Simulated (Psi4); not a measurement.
# A workflow on PN (phosphorus nitride)

We compute a geometry optimisation (PBE-D4/6-31G**), then the harmonic vibrations, then the energy (MP2-F12/cc-pVDZ-F12), then the excited states (TD-PBE/6-31G**) of PN (phosphorus nitride). 

The results are computed with Psi4 1.11.

**The experiment to reproduce.**

From NIST CCCBDB, for the gas: dipole moment 2.75 D.

From Huber and Herzberg, Constants of Diatomic Molecules, for the gas: bond length 1.49087 Å; harmonic wavenumber 1337.24 cm⁻¹.

How close the calculation comes is told below.

### 1 The molecule

The species is PN (2 atoms), meant as a singlet with charge 0. SMILES: `N#P`. The bond length is the measured one. The run starts from this shape.

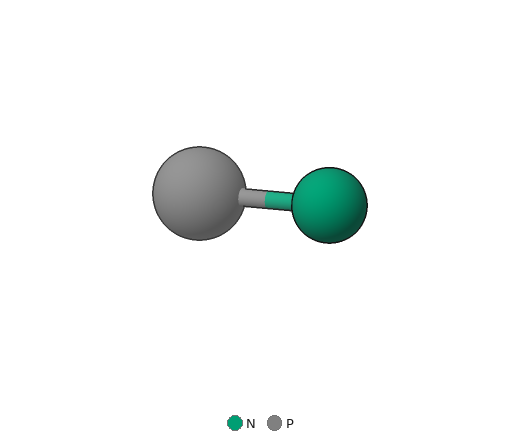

The structure, seen from a chosen angle (nitrogen teal, phosphorus grey).

### 2 A geometry optimisation at PBE-D4/6-31G(d,p) (density fitting, Cartesian functions) (run 1)

The input, np.inp:

```
memory 1600 MB

molecule m {
  0 1
  N      0.000000     0.000000     0.000000
  P      0.000000     0.000000     1.490866
  symmetry c1
}

set globals {
  basis 6-31G**
  geom_maxiter 60
}

energy_value, wavefunction = opt("pbe-d4", return_wfn=True)
```

On the command line:

```console
psi4 -n 1 np.inp np.out
```

np.out:

```text
[...]
  Running in c1 symmetry.
[...]
  Nuclear repulsion =   37.269350243650337
[...]
  Multiplicity = 1
[...]
  Nalpha       = 11
  Nbeta        = 11
[...]
    Number of basis functions: 34
[...]
   @DF-RKS iter   1:  -395.38865527327374    6.86507e-02   2.76998e-02 ADIIS/DIIS
[...]
   @DF-RKS iter   7:  -395.83122838550310   -6.82121e-13   1.46335e-09 DIIS
[...]
    Orbital Energies [Eh]
    ---------------------
    Doubly Occupied:
       1A    -76.365158     2A    -14.044127     3A     -6.355953
       4A     -4.573596     5A     -4.573596     6A     -4.569080
       7A     -0.773091     8A     -0.446564     9A     -0.298710
      10A     -0.298710    11A     -0.277933
[...]
  @DF-RKS Final Energy:  -395.83122838550310
   => Energetics <=
    Nuclear Repulsion Energy =             36.7501615081004687
    One-Electron Energy =                -618.8540609916935864
    Two-Electron Energy =                 216.0693576101023154
    DFT Exchange-Correlation Energy =     -29.7958545115391082
    Empirical Dispersion Energy =          -0.0008320004732474
    VV10 Nonlocal Energy =                  0.0000000000000000
    Total Energy =                       -395.8312283855030955
[...]
 Multipole Moments:
 ------------------------------------------------------------------------------------
     Multipole            Electronic (a.u.)      Nuclear  (a.u.)        Total (a.u.)
 ------------------------------------------------------------------------------------
 L = 1.  Multiply by 2.5417464519 to convert [e a0] to [Debye]
 Dipole X            :          0.0000000            0.0000000            0.0000000
 Dipole Y            :          0.0000000            0.0000000            0.0000000
 Dipole Z            :          1.3198517           -0.4300750            0.8897767
 Magnitude           :                                                    0.8897767
[...]
  -Total Gradient:
     Atom            X                  Y                   Z
    ------   -----------------  -----------------  -----------------
       1        0.000000000000    -0.000000000000     0.000253218148
       2       -0.000000000000    -0.000000000000    -0.000210109215
[...]
    Final optimized geometry and variables:
    Molecular point group: c1
    Full point group: C_inf_v
    Geometry (in Angstrom), charge = 0, multiplicity = 1:
    N            0.000000000000     0.000000000000    -1.041204978394
    P            0.000000000000     0.000000000000     0.470723264645
    Psi4 run time: 0:00:04.02
[...]
```

Standard output:

```text
Optimizer: Optimization complete!
```

Run time: 5.1 s. Hardware: 1 thread of Intel Xeon 6975P-C (Granite Rapids), shared host; peak memory 0.27 GiB.

The path in brief:

| step | energy from the first frame kept (eV) | largest force (eV/Å) |
| --- | --- | --- |
| 0 | 0.0000 | 1.3932 |
| 1 | -0.0142 | 0.2079 |
| 2 | -0.0145 | 0.0130 |

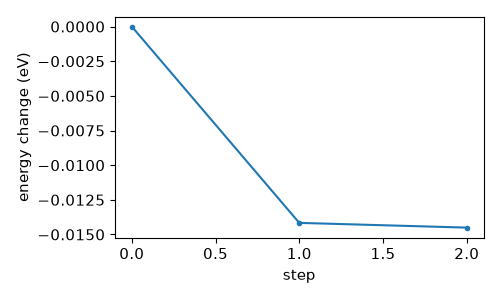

Energy along the run.

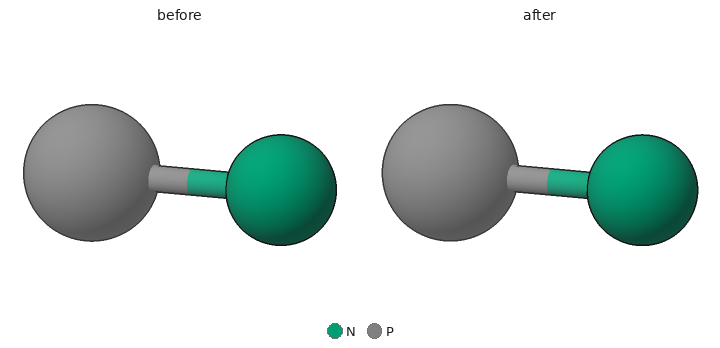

Before and after, at one scale.

After the run. Bond lengths: N1–P2 1.512 Å.

### 3 Vibrational wavenumbers at PBE-D4/6-31G(d,p) (density fitting, Cartesian functions) (run 2)

The input, job.dat:

```
memory 1600 MB

molecule {
  0 1
  N
  P 1 r2

  r2 = 1.511929
}

set t 298.15
set rotational_symmetry_number 1

e, wfn = frequency("pbe-d4/6-31G**", return_wfn=True)
```

On the command line:

```console
psi4 -i job.dat -o job.out -n 1
```

job.out:

```text
[...]
  Running in c2v symmetry.
[...]
  Nuclear repulsion =   36.750143108803393
[...]
  Multiplicity = 1
[...]
  Nalpha       = 11
  Nbeta        = 11
[...]
    Number of basis functions: 34
[...]
   @DF-RKS iter   1:  -395.39277195164266    4.00203e-02   4.53591e-02 DIIS/ADIIS
[...]
  Running in cs symmetry.
[...]
   @DF-RKS iter  12:  -395.83122838578805    5.68434e-14   1.73015e-10 DIIS
[...]
    Orbital Energies [Eh]
    ---------------------
    Doubly Occupied:
       1Ap   -76.365158     2Ap   -14.044128     3Ap    -6.355953
       4Ap    -4.573596     1App   -4.573596     5Ap    -4.569080
       6Ap    -0.773091     7Ap    -0.446564     8Ap    -0.298710
       2App   -0.298710     9Ap    -0.277933
[...]
  @DF-RKS Final Energy:  -395.83122838578805
   => Energetics <=
    Nuclear Repulsion Energy =             36.7501372732778364
    One-Electron Energy =                -618.8540119819815573
    Two-Electron Energy =                 216.0693320981117154
    DFT Exchange-Correlation Energy =     -29.7958537747469627
    Empirical Dispersion Energy =          -0.0008320004490513
    VV10 Nonlocal Energy =                  0.0000000000000000
    Total Energy =                       -395.8312283857880516
[...]
 Multipole Moments:
 ------------------------------------------------------------------------------------
     Multipole            Electronic (a.u.)      Nuclear  (a.u.)        Total (a.u.)
 ------------------------------------------------------------------------------------
 L = 1.  Multiply by 2.5417464519 to convert [e a0] to [Debye]
 Dipole X            :          0.0000000            0.0000000            0.0000000
 Dipole Y            :          0.0007438           -0.0002424            0.0005014
 Dipole Z            :          1.3198515           -0.4300752            0.8897763
 Magnitude           :                                                    0.8897765
[...]
  -Total Gradient:
     Atom            X                  Y                   Z
    ------   -----------------  -----------------  -----------------
       1        0.000000000000     0.000000142025     0.000252023408
       2        0.000000000000    -0.000000117732    -0.000208914667
[...]
  ==> Harmonic Vibrational Analysis <==
[...]
  Freq [cm^-1]                1319.4382
[...]
  IR activ [km/mol]             2.0541
[...]
  Total E_0, Enthalpy at 0 [K]                                                         -395.82822248 [Eh]
[...]
  Total H, Enthalpy at  298.15 [K]                                                     -395.82490750 [Eh]
[...]
  Total G, Gibbs energy at  298.15 [K]                                                 -395.84889267 [Eh]
[...]
```

Run time: 7.8 s. Hardware: 1 thread of Intel Xeon 6975P-C (Granite Rapids), shared host; peak memory 0.25 GiB.

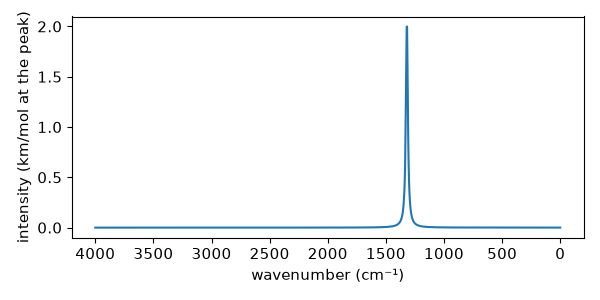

Harmonic infrared spectrum, unscaled, lines broadened by 10 cm⁻¹.

### 4 The energy at MP2-F12/cc-pVDZ-F12 (density fitting, density fitting for correlation) (run 3)

The input, np.inp:

```
memory 1.6 GB

molecule molecule1 {
  0 1
  N
  P 1 r2

  r2 = 1.511929
  symmetry c1
}

set {
  basis cc-pVDZ-F12
  freeze_core true
}

energy('mp2-f12')
```

On the command line:

```console
psi4 np.inp np.out -n 1
```

np.out:

```text
[...]
  Running in c1 symmetry.
[...]
  Nuclear repulsion =   36.750143108803393
[...]
  Multiplicity = 1
[...]
  Nalpha       = 11
  Nbeta        = 11
[...]
    Number of basis functions: 69
[...]
   @DF-RHF iter   1:  -395.03590275335000   -7.48923e-01   7.62045e-03 DIIS/ADIIS
[...]
   @DF-RHF iter  11:  -395.17550019667516   -7.95808e-13   2.89071e-09 DIIS
[...]
    Orbital Energies [Eh]
    ---------------------
    Doubly Occupied:
       1A    -80.001837     2A    -15.623235     3A     -7.545396
       4A     -5.436517     5A     -5.436422     6A     -5.436422
       7A     -1.133254     8A     -0.669766     9A     -0.487293
      10A     -0.439350    11A     -0.439350
[...]
  @DF-RHF Final Energy:  -395.17550019667516
   => Energetics <=
    Nuclear Repulsion Energy =             36.7501431088033925
    One-Electron Energy =                -618.5536017794834152
    Two-Electron Energy =                 186.6279584740048278
    Total Energy =                       -395.1755001966752161
[...]
 Multipole Moments:
 ------------------------------------------------------------------------------------
     Multipole            Electronic (a.u.)      Nuclear  (a.u.)        Total (a.u.)
 ------------------------------------------------------------------------------------
 L = 1.  Multiply by 2.5417464519 to convert [e a0] to [Debye]
 Dipole X            :         -0.0000000            0.0000000           -0.0000000
 Dipole Y            :          0.0000000            0.0000000            0.0000000
 Dipole Z            :          1.7147717           -0.4300752            1.2846965
 Magnitude           :                                                    1.2846965
[...]
```

Wall time 7.5 s (1 thread of Intel Xeon 6975P-C (Granite Rapids), shared host); peak memory 0.64 GiB.

### 5 The excited states at TD-PBE/6-31G(d,p) (density fitting, Cartesian functions, save jk yes) (run 4)

The input, np.in:

```
memory 1.6 GB

molecule geom {
  0 1
  N
  P 1 1.511929
  symmetry c1
}

set basis 6-31G**
set save_jk true

from psi4.driver.procrouting.response.scf_response import tdscf_excitations
energy_value, wavefunction = energy("pbe", return_wfn=True)
states = tdscf_excitations(wavefunction, states=4, tda=False)
```

On the command line:

```console
psi4 np.in np.out -n 1
```

np.out:

```text
[...]
  Running in c1 symmetry.
[...]
  Nuclear repulsion =   36.750143108803393
[...]
  Multiplicity = 1
[...]
  Nalpha       = 11
  Nbeta        = 11
[...]
    Number of basis functions: 34
[...]
   @DF-RKS iter   1:  -395.39193995118791    4.00203e-02   2.75353e-02 ADIIS/DIIS
[...]
   @DF-RKS iter   9:  -395.83039638520040   -4.87893e-08   4.40253e-07 DIIS
[...]
    Orbital Energies [Eh]
    ---------------------
    Doubly Occupied:
       1A    -76.365158     2A    -14.044127     3A     -6.355953
       4A     -4.573596     5A     -4.573596     6A     -4.569080
       7A     -0.773091     8A     -0.446564     9A     -0.298710
      10A     -0.298710    11A     -0.277933
[...]
  @DF-RKS Final Energy:  -395.83039638520040
   => Energetics <=
    Nuclear Repulsion Energy =             36.7501431088033925
    One-Electron Energy =                -618.8540485063069809
    Two-Electron Energy =                 216.0693682052096278
    DFT Exchange-Correlation Energy =     -29.7958591929064447
    Empirical Dispersion Energy =           0.0000000000000000
    VV10 Nonlocal Energy =                  0.0000000000000000
    Total Energy =                       -395.8303963852004017
[...]
 Multipole Moments:
 ------------------------------------------------------------------------------------
     Multipole            Electronic (a.u.)      Nuclear  (a.u.)        Total (a.u.)
 ------------------------------------------------------------------------------------
 L = 1.  Multiply by 2.5417464519 to convert [e a0] to [Debye]
 Dipole X            :          0.0000000            0.0000000            0.0000000
 Dipole Y            :          0.0000000            0.0000000            0.0000000
 Dipole Z            :          1.3198373           -0.4300752            0.8897621
 Magnitude           :                                                    0.8897621
[...]
**********                               WARNING                                **********
**********       The names of excited state variables changed between 1.5       **********
[...]
**********                               WARNING                                **********
**********  Length-gauge rotatory strengths are **NOT** gauge-origin invariant  **********
[...]
                                    Excitation Energy         Total Energy        Oscillator Strength             Rotatory Strength
[...]
Excited State    1 (1 A):   0.18469 au   246.70 nm f = 0.0000
[...]
Excited State    2 (1 A):   0.18514 au   246.10 nm f = 0.0020
[...]
Excited State    3 (1 A):   0.18514 au   246.10 nm f = 0.0020
[...]
Excited State    4 (1 A):   0.19932 au   228.59 nm f = 0.0000
[...]
```

Wall time 2.9 s (1 thread of Intel Xeon 6975P-C (Granite Rapids), shared host); peak memory 0.23 GiB.

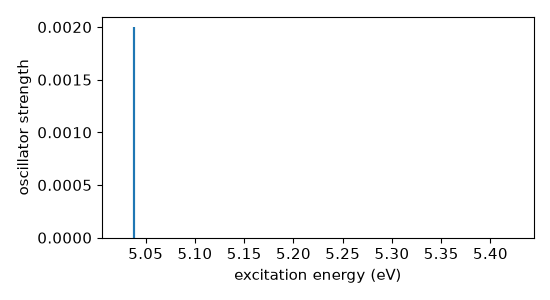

Vertical excitations as sticks.

The roots found:

| excited state | energy (eV) | strength | label |
| --- | --- | --- | --- |
| 1 | 5.026 | 0.0000 | A 1 |
| 2 | 5.038 | 0.0020 | A 1 |
| 3 | 5.038 | 0.0020 | A 1 |
| 4 | 5.424 | 0.0000 | A 1 |

### 6 Results

| quantity | value |
| --- | --- |
| run 1, PBE-D4/6-31G**: total energy at the end | -395.83123 Eh |
| run 1, PBE-D4/6-31G**: dipole moment | 2.26 D |
| run 1, PBE-D4/6-31G**: HOMO energy | -7.56 eV |
| run 1, PBE-D4/6-31G**: LUMO energy | -3.10 eV |
| run 1, PBE-D4/6-31G**: HOMO–LUMO gap | 4.46 eV |
| run 1, PBE-D4/6-31G**: bond length | 1.512 Å |
| run 1, PBE-D4/6-31G**: dispersion energy | -2.18 kJ/mol |
| run 2, PBE-D4/6-31G**: harmonic wavenumber | 1319 cm⁻¹ |
| run 2, PBE-D4/6-31G**: zero-point energy | 7.9 kJ/mol |
| run 2, PBE-D4/6-31G**: ideal-gas entropy at 298.15 K (symmetry number 1 as used) | 50.5 cal/(mol K) |
| run 3, MP2-F12/cc-pVDZ-F12: total energy | -395.57184 Eh |
| run 3, MP2-F12/cc-pVDZ-F12: HOMO energy (Hartree–Fock orbitals) | -11.96 eV |
| run 3, MP2-F12/cc-pVDZ-F12: LUMO energy (Hartree–Fock orbitals) | 0.70 eV |
| run 3, MP2-F12/cc-pVDZ-F12: HOMO–LUMO gap (Hartree–Fock orbitals) | 12.66 eV |
| run 3, MP2-F12/cc-pVDZ-F12: correlation energy (6 core orbitals frozen) | -391.4 mEh |
| run 4, TD-PBE/6-31G**: ground-state or mean-field energy | -395.83040 Eh |
| run 4, TD-PBE/6-31G**: dipole moment (PBE Kohn–Sham density) | 2.26 D |
| run 4, TD-PBE/6-31G**: HOMO energy (PBE Kohn–Sham orbitals) | -7.56 eV |
| run 4, TD-PBE/6-31G**: LUMO energy (PBE Kohn–Sham orbitals) | -3.10 eV |
| run 4, TD-PBE/6-31G**: HOMO–LUMO gap (PBE Kohn–Sham orbitals) | 4.46 eV |
| run 4, TD-PBE/6-31G**: lowest excitation energy | 5.03 eV |

The optimisation (run 1, PBE-D4/6-31G**) took 3 steps and changed the energy by -0.015 eV. The one mode (run 2, PBE-D4/6-31G**) is real, so the shape is a minimum at this level. At PBE-D4/6-31G**: The measured dipole moment is 2.75 D (NIST CCCBDB); the computed value is 0.49 D (18 %) too low. At PBE-D4/6-31G**: Experiment gives 1337 cm⁻¹ for the harmonic wavenumber (Huber and Herzberg, Constants of Diatomic Molecules), so the computed value is 18 cm⁻¹ (1.3 %) too low.
